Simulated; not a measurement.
# MoTe₂: projected density of states

MoTe₂ (space group P6₃/mmc, No. 194), with a = 3.518 Å and c = 13.974 Å. Computed with PBEsol (a plane-wave cutoff of 420 eV and 12 × 12 × 2 k-points); the density of states was taken on 12 × 12 × 4 k-points. The curves are smoothed (Gaussian, σ = 0.1 eV). Zero is the top of the valence band.

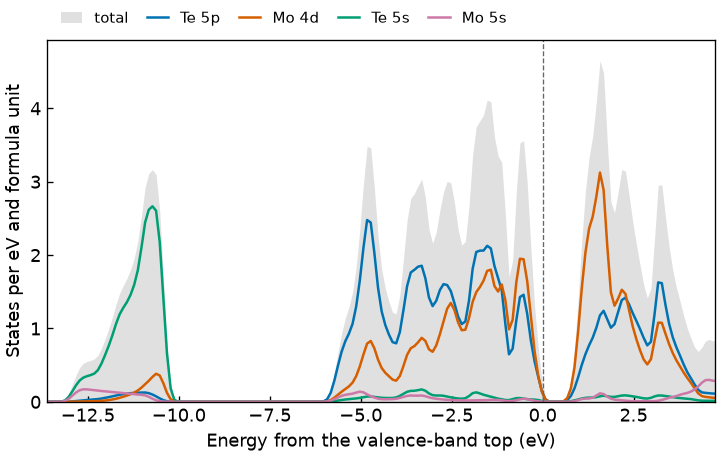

## Read from the plot

1. Where in the plot is the highest peak of filled states, and what makes it?
2. Read off the gap.
3. What are the lowest empty states made of?
4. What are the highest filled states made of?

## Answers

1. Near −1.5 eV; a mix of Te 5p (53 %) and Mo 4d (42 %).
2. About 0.7 eV.
3. Mostly Mo 4d (63 %) with Te 5p (30 %), counted over 1.5 eV from the edge.
4. A mix of Mo 4d (55 %) and Te 5p (40 %), counted over the uppermost 1 eV.

PBEsol as a rule gives too small a gap. Spin–orbit coupling is left out; with Te it would split and shift some states.

The run (SCF, fields at the nuclei and DOS, PBEsol, Te2Mo, 6 atoms, k-mesh 12×12×2, cutoff 420 eV, dense mesh 12×12×4) took 10 s on 4 threads of Arm Neoverse V2, shared host.
